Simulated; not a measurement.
# Al: X-ray emission and the states behind it

Aluminum (Al) (space group Fm3̄m, No. 225), a = 4.050 Å. Computed with PBEsol (a plane-wave cutoff of 420 eV and 16 × 16 × 16 k-points); the density of states was taken on 24 × 24 × 24 k-points. Each emission line was made from the density of states around the emitting atom, broadened by 0.8 eV (Gaussian, full width), by the core hole's lifetime and by 0.03 eV more for each eV of depth, for the lifetime of the hole that is left in the band, without transition matrix elements; energies count from the Fermi level, not from the core level.

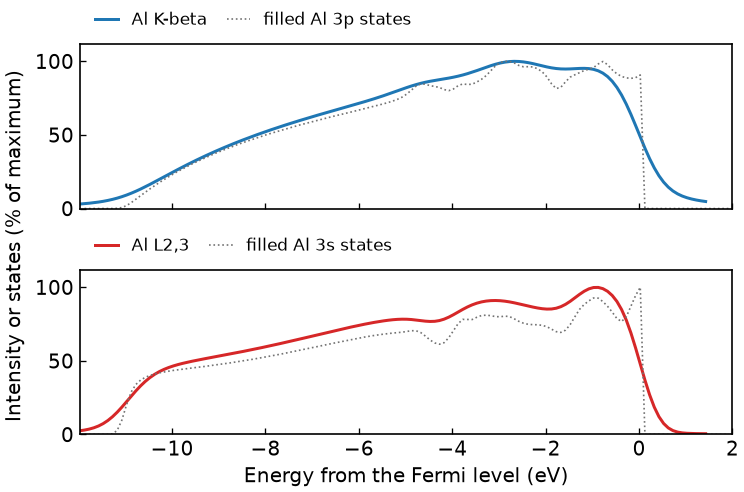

Maxima of at least 15 % of a line's height: Al K-beta at −2.6 eV (100 %) and −1.2 eV (95 %); Al L2,3 at −5.0 eV (78 %), −3.1 eV (91 %) and −0.9 eV (100 %). Each line shows only some of the states around its own atom: Al K-beta the p states of Al; Al L2,3 the s and d states of Al (this run's projection holds Al 3s alone).

Measured cost: 2.1 s on 2 threads of Arm Neoverse V2, shared host (SCF, fields at the nuclei and DOS, PBEsol, Al, 1 atom, k-mesh 16×16×16, cutoff 420 eV, dense mesh 24×24×24).
